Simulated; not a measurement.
# Bands of MoTe₂ along high-symmetry lines

A single layer of MoTe₂ with a hexagonal cell, 3.6 Å from its lowest to its highest nuclei, a = 3.518 Å in the plane. These bands were calculated with the PBE functional and spin–orbit coupling (a plane-wave cutoff of 420 eV and 18 × 18 × 1 k-points). Dots are the computed points. Zero is the top of the valence band.

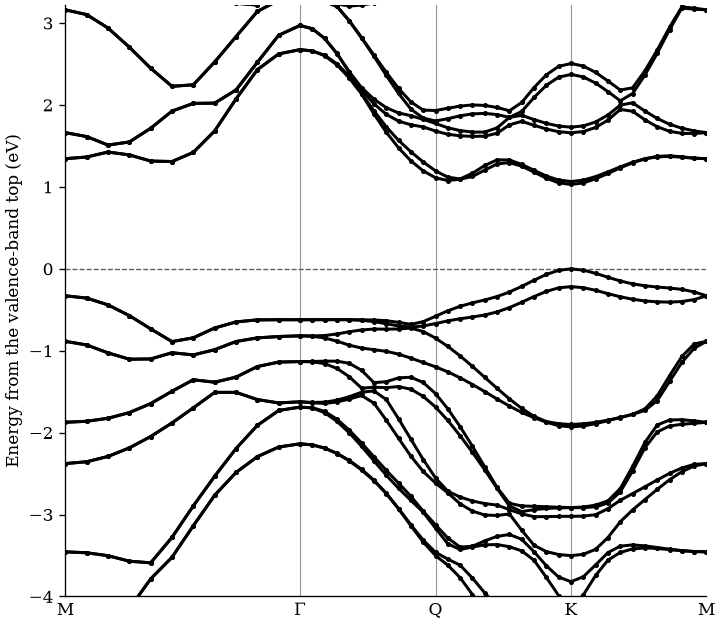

Both band edges lie at K on this path. The smallest gap on the path, 1.03 eV, is a vertical one to within 0.01 eV. Gaps from PBE tend to fall short of measured ones, often by a third or more.

Cost of the run (SCF, fields at the nuclei and bands, PBE, spin-orbit, Te2Mo, 3 atoms, k-mesh 18×18×1, cutoff 420 eV): 79 s of wall time on 4 threads of Arm Neoverse V1, shared host.
